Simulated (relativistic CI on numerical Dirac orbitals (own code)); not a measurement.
# Er LVIII (Er⁵⁷⁺): levels and lines

What are the lowest levels and the strongest lines of Er⁵⁷⁺? One CI run answers it; further runs change one setting each.

Method: Dirac-Coulomb-Breit CI, KLI orbitals optimised for each configuration, model QED (radiative potential, 1s self-energy scaled to tabulated hydrogen-like ionisation energies). Code: relativistic CI on numerical Dirac orbitals (own code) version 2.

## 1. The system

- ion: Er⁵⁷⁺ (Er LVIII)
- nuclear charge: 68
- electrons: 11
- isotope: A = 166
- first configuration typed: [Ne] 3s

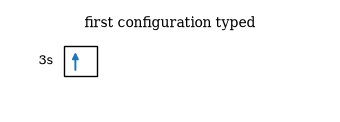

Outer shells as boxes.

## 2. The main run

Input settings:

```ini
atom Er  Z=68  charge=57  electrons=11
nucleus A=166  rms_radius_fm=5.2516
hamiltonian dirac-coulomb  breit=on  qed=on  c_scale=1
orbitals kli  potential=per-configuration
slater_scale 1
correlation none
mixing on
configurations
  [Ne] 3s
  [Ne] 3p
  [Ne] 3d
  [Ne] 4s
  [Ne] 4p
  [Ne] 4d
  [Ne] 4f
  [Ne] 5s
  [Ne] 5p
  [Ne] 5d
  [Ne] 5f
  [Ne] 5g
  [Ne] 6s
  [Ne] 6p
  [Ne] 6d
end
```

Results of the run (chosen fields of its result record, rounded):

```text
{
  "status": "converged",
  "levels [i, E_cm, J2, conf, term, w_term, jj, w_jj, g, tau_s, A_per_gI_MHz, B_per_Q_MHz]": [
    [0, 0, 1, "3s", "2S", 1, "3s", 1, 1.987, "-", 4.173e+06, "-"],
    [1, 1131361.7, 1, "3p", "2P*", 1, "3p1/2", 1, 0.6503, 2.71e-11, 1.342e+06, "-"],
    [2, 3156152.1, 3, "3p", "2P*", 1, "3p3/2", 1, 1.322, 1.166e-12, 1.673e+05, 3.341e+05],
    [3, 4514687.1, 3, "3d", "2D", 1, "3d3/2", 1, 0.788, 1.335e-12, 8.967e+04, 6.015e+04],
    [4, 4977418.4, 5, "3d", "2D", 1, "3d5/2", 1, 1.19, 7.077e-12, 3.609e+04, 7.534e+04],
    [5, 21364435, 1, "4s", "2S", 1, "4s", 1, 1.994, 2.398e-14, 1.709e+06, "-"],
    [6, 21832341, 1, "4p", "2P*", 1, "4p1/2", 1, 0.6574, 1.969e-14, 5.57e+05, "-"],
    [7, 22660422, 3, "4p", "2P*", 1, "4p3/2", 1, 1.328, 2.913e-14, 7.022e+04, 1.411e+05],
    [8, 23175775, 3, "4d", "2D", 1, "4d3/2", 1, 0.7932, 1.295e-14, 3.802e+04, 2.608e+04],
    [9, 23375980, 5, "4d", "2D", 1, "4d5/2", 1, 1.194, 1.254e-14, 1.53e+04, 3.214e+04],
    [10, 23648287, 5, "4f", "2F*", 1, "4f5/2", 1, 0.851, 6.004e-15, 9983, 1.048e+04],
    [11, 23735713, 7, "4f", "2F*", 1, "4f7/2", 1, 1.137, 6.143e-15, 5443, 1.182e+04],
    [12, 30874777, 1, "5s", "2S", 1, "5s", 1, 1.997, 2.977e-14, 8.542e+05, "-"],
    [13, 31109914, 1, "5p", "2P*", 1, "5p1/2", 1, 0.6606, 2.459e-14, 2.804e+05, "-"],
    [14, 31526345, 3, "5p", "2P*", 1, "5p3/2", 1, 1.33, 3.456e-14, 3.553e+04, 7.155e+04],
    [15, 31778521, 3, "5d", "2D", 1, "5d3/2", 1, 0.7955, 1.738e-14, 1.935e+04, 1.34e+04],
    [16, 31881771, 5, "5d", "2D", 1, "5d5/2", 1, 1.197, 1.72e-14, 7778, 1.639e+04],
    [17, 32016517, 5, "5f", "2F*", 1, "5f5/2", 1, 0.8531, 1.132e-14, 5206, 5504],
    [18, 32061433, 7, "5f", "2F*", 1, "5f7/2", 1, 1.139, 1.162e-14, 2835, 6175],
    [19, 32080018, 7, "5g", "2G", 1, "5g7/2", 1, 0.885, 2.03e-14, 2139, 2795],
    [20, 32106735, 9, "5g", "2G", 1, "5g9/2", 1, 1.108, 2.05e-14, 1350, 3006],
    [21, 35917573, 1, "6s", "2S", 1, "6s", 1, 1.999, 4.136e-14, 4.866e+05, "-"],
    [22, 36051714, 1, "6p", "2P*", 1, "6p1/2", 1, 0.6623, 3.44e-14, 1.606e+05, "-"],
    [23, 36289788, 3, "6p", "2P*", 1, "6p3/2", 1, 1.331, 4.682e-14, 2.038e+04, 4.111e+04],
    [24, 36432143, 3, "6d", "2D", 1, "6d3/2", 1, 0.7968, 2.53e-14, 1.118e+04, 7785],
    [25, 36492012, 5, "6d", "2D", 1, "6d5/2", 1, 1.198, 2.543e-14, 4487, 9471]
  ],
  "lines, the strongest and those to the lowest levels [upper, lower, type, S_au, A_per_s, branching]": [
    [5, 2, "E1", 0.004999, 3.057e+13, 0.733],
    [6, 0, "E1", 0.003834, 4.042e+13, 0.7959],
    [7, 0, "E1", 0.004597, 2.709e+13, 0.7893],
    [8, 1, "E1", 0.01159, 6.289e+13, 0.8143],
    [8, 2, "E1", 0.003409, 1.386e+13, 0.1794],
    [9, 2, "E1", 0.02845, 7.943e+13, 0.996],
    [10, 3, "E1", 0.06569, 1.554e+14, 0.9329],
    [10, 4, "E1", 0.004896, 1.076e+13, 0.0646],
    [11, 4, "E1", 0.09718, 1.625e+14, 0.9979],
    [12, 2, "E1", 0.000661, 1.426e+13, 0.4246],
    [13, 0, "E1", 0.0007295, 2.225e+13, 0.5472],
    [14, 0, "E1", 0.001034, 1.641e+13, 0.567],
    [15, 1, "E1", 0.002417, 3.524e+13, 0.6125],
    [15, 2, "E1", 0.0005947, 7.063e+12, 0.1228],
    [15, 6, "E1", 0.02273, 1.133e+13, 0.1969],
    [16, 2, "E1", 0.005198, 4.161e+13, 0.7156],
    [16, 7, "E1", 0.05869, 1.554e+13, 0.2673],
    [17, 3, "E1", 0.007858, 5.52e+13, 0.6249],
    [17, 8, "E1", 0.1173, 2.736e+13, 0.3098],
    [18, 4, "E1", 0.0113, 5.687e+13, 0.6605],
    [18, 9, "E1", 0.1757, 2.915e+13, 0.3386],
    [19, 10, "E1", 0.3099, 4.705e+13, 0.9553],
    [20, 11, "E1", 0.4063, 4.829e+13, 0.9901],
    [23, 0, "E1", 0.0004248, 1.028e+13, 0.4815],
    [24, 1, "E1", 0.0009455, 2.107e+13, 0.533],
    [24, 6, "E1", 0.004865, 7.669e+12, 0.194],
    [25, 2, "E1", 0.001921, 2.404e+13, 0.6113],
    [25, 7, "E1", 0.01093, 9.767e+12, 0.2484]
  ],
  "n_levels_all": 26,
  "total_energy [Ha]": -9383.2646696,
  "configurations [conf, odd, states, E_av_cm, breit_Ha, qed_Ha, corr_Ha]": [
    ["3s", 0, 2, 250.592, 9.998, 8.409, "-"],
    ["3p", 1, 6, 2.48144e+06, 10.04, 8.285, "-"],
    ["3d", 0, 10, 4.79244e+06, 9.92, 8.27, "-"],
    ["4s", 0, 2, 2.13644e+07, 9.896, 8.327, "-"],
    ["4p", 1, 6, 2.23843e+07, 9.912, 8.277, "-"],
    ["4d", 0, 10, 2.32958e+07, 9.863, 8.271, "-"],
    ["4f", 1, 14, 2.36982e+07, 9.834, 8.271, "-"],
    ["5s", 0, 2, 3.08747e+07, 9.863, 8.299, "-"],
    ["5p", 1, 6, 3.13875e+07, 9.871, 8.274, "-"],
    ["5d", 0, 10, 3.18404e+07, 9.846, 8.271, "-"],
    ["5f", 1, 14, 3.20422e+07, 9.833, 8.271, "-"],
    ["5g", 0, 18, 3.20949e+07, 9.831, 8.271, "-"],
    ["6s", 0, 2, 3.59175e+07, 9.849, 8.287, "-"],
    ["6p", 1, 6, 3.62104e+07, 9.854, 8.273, "-"],
    "... 1 more rows left out ..."
  ],
  "radial 3s [Ha, bohr]": {"<r^1>(3s)": 0.20268, "<r^2>(3s)": 0.046919, "<r^4>(3s)": 0.0032165},
  "radial 3p [Ha, bohr]": {"<r^-3>(3p)": 3569.5, "<r^1>(3p)": 0.19721, "<r^2>(3p)": 0.04503, "<r^4>(3p)": 0.003071, "zeta(3p)": 6.1421},
  "ionisation_energy [eV]": 5814.84
}
```

Wall time 0.78 s (1 thread, shared host).

The lowest levels, by name:

```
    level  energy (eV)  LS purity (%)  jj purity (%)  radiative lifetime (s)
 3s 2S1/2         0.00            100            100                       -
3p 2P°1/2       140.27            100            100                 2.7e-11
3p 2P°3/2       391.31            100            100                 1.2e-12
 3d 2D3/2       559.75            100            100                 1.3e-12
 3d 2D5/2       617.12            100            100                 7.1e-12
 4s 2S1/2      2648.85            100            100                 2.4e-14
4p 2P°1/2      2706.87            100            100                   2e-14
4p 2P°3/2      2809.53            100            100                 2.9e-14
 4d 2D3/2      2873.43            100            100                 1.3e-14
 4d 2D5/2      2898.25            100            100                 1.3e-14
4f 2F°5/2      2932.01            100            100                   6e-15
4f 2F°7/2      2942.85            100            100                 6.1e-15
 5s 2S1/2      3827.98            100            100                   3e-14
5p 2P°1/2      3857.14            100            100                 2.5e-14
```

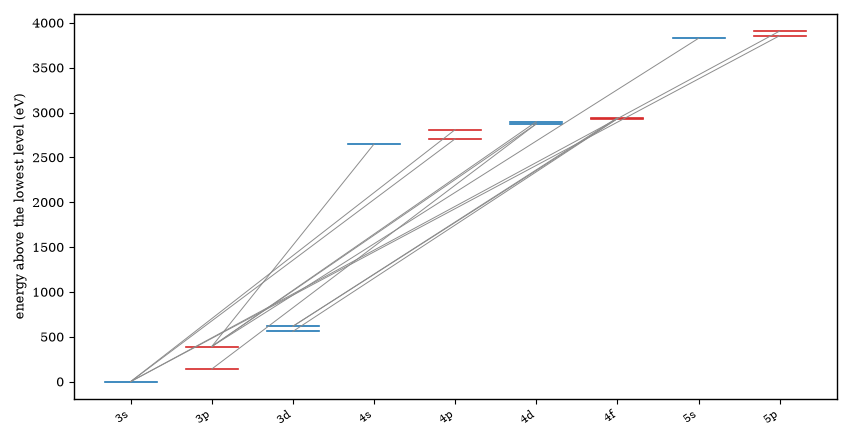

Levels by configuration, even parity blue and odd red; grey lines are strong E1 transitions.

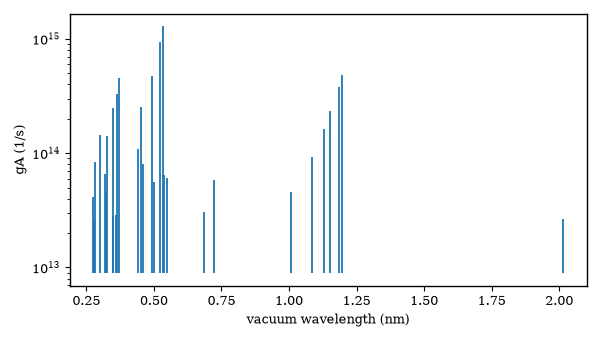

The strongest E1 lines, at the computed wavelengths.

The strongest allowed lines, ranked by gA:

```
    upper      lower  wavelength (nm)   A (1/s)
4f 2F°7/2   3d 2D5/2           0.5331  1.62e+14
4f 2F°5/2   3d 2D3/2           0.5226  1.55e+14
 5g 2G9/2  4f 2F°7/2            1.195  4.83e+13
 4d 2D5/2  3p 2P°3/2           0.4946  7.94e+13
5f 2F°7/2   3d 2D5/2           0.3692  5.69e+13
 5g 2G7/2  4f 2F°5/2            1.186  4.71e+13
5f 2F°5/2   3d 2D3/2           0.3636  5.52e+13
 4d 2D3/2  3p 2P°1/2           0.4536  6.29e+13
 5d 2D5/2  3p 2P°3/2           0.3481  4.16e+13
5f 2F°7/2   4d 2D5/2            1.151  2.92e+13
```

## 3. The first 3 configurations alone

The settings differ from step 2 so:

```diff
@@ -11,14 +11,2 @@
   [Ne] 3d
-  [Ne] 4s
-  [Ne] 4p
-  [Ne] 4d
-  [Ne] 4f
-  [Ne] 5s
-  [Ne] 5p
-  [Ne] 5d
-  [Ne] 5f
-  [Ne] 5g
-  [Ne] 6s
-  [Ne] 6p
-  [Ne] 6d
 end
```

Results of the run:

```text
{
  "status": "converged",
  "levels [i, E_cm, J2, conf, term, w_term, w_jj]": [
    [0, 0, 1, "3s", "2S", 1, 1],
    [1, 1131499.2, 1, "3p", "2P*", 1, 1],
    [2, 3156041.7, 3, "3p", "2P*", 1, 1],
    [3, 4514638.7, 3, "3d", "2D", 1, 1],
    [4, 4977221.6, 5, "3d", "2D", 1, 1]
  ],
  "n_levels_all": 5,
  "total_energy [Ha]": -9383.2635279,
  "configurations [conf, odd, states, E_av_cm, breit_Ha, qed_Ha, corr_Ha]": [
    ["3s", 0, 2, 0, 9.998, 8.409, "-"],
    ["3p", 1, 6, 2.48119e+06, 10.04, 8.285, "-"],
    ["3d", 0, 10, 4.79219e+06, 9.92, 8.27, "-"]
  ]
}
```

It took 0.083 s on 1 thread, shared host.

How the levels moved (eV, from the main run's lowest level): (levels that can't be paired are left out)

```
    level  main run  shift
3p 2P°1/2    140.27  +0.02
3p 2P°3/2    391.31  -0.01
 3d 2D3/2    559.75  -0.01
 3d 2D5/2    617.12  -0.02
```

## 4. The first configuration alone

The settings differ from step 3 so:

```diff
@@ -9,4 +9,2 @@
   [Ne] 3s
-  [Ne] 3p
-  [Ne] 3d
 end
```

Results of the run:

```text
{
  "status": "converged",
  "levels [i, E_cm, J2, conf, term, w_term, w_jj]": [
    [0, 0, 1, "3s", "2S", 1, 1]
  ],
  "n_levels_all": 1,
  "total_energy [Ha]": -9383.2635279,
  "configurations [conf, odd, states, E_av_cm, breit_Ha, qed_Ha, corr_Ha]": [
    ["3s", 0, 2, 0, 9.998, 8.409, "-"]
  ]
}
```

It took 0.034 s on 1 thread, shared host.

## 5. The runs side by side

| run | time | mean size of shift, levels followed (cm⁻¹) | lowest level | ionisation energy (eV) |
| --- | --- | --- | --- | --- |
| main run | 0.78 s | 0 | 3s 2S1/2 | 5814.8 |
| the first 3 configurations alone | 0.083 s | 123 | 3s 2S1/2 | - |
| the first configuration alone | 0.034 s | - | 3s 2S1/2 | - |

The tabulated theoretical ionisation energy (NIST) is 5815 eV.

## 6. Results

| quantity | value |
| --- | --- |
| lowest level | 3s 2S1/2 |
| first excitation | 3p 2P°1/2, 140.27 eV |
| lowest level of the other parity | 3p 2P°1/2, 140.27 eV |
| levels in the model | 26 |
| strongest E1 line to the lowest level | 0.4413 nm, from 4p 2P°3/2 |
| ionisation energy | 5814.8 eV |
| ionisation energy, tabulated theoretical (NIST) | 5815 eV |

In words: The lowest level is 3s 2S1/2, 100 % pure in LS and 100 % in jj coupling; over the low levels the means are 100 and 100 %, so both schemes do about equally well. The ionisation energy agrees with the tabulated theoretical value within its uncertainty of 6 eV. The largest mover is «the first 3 configurations alone» (123 cm⁻¹ on average). Lifetimes count radiative decay inside the model alone.
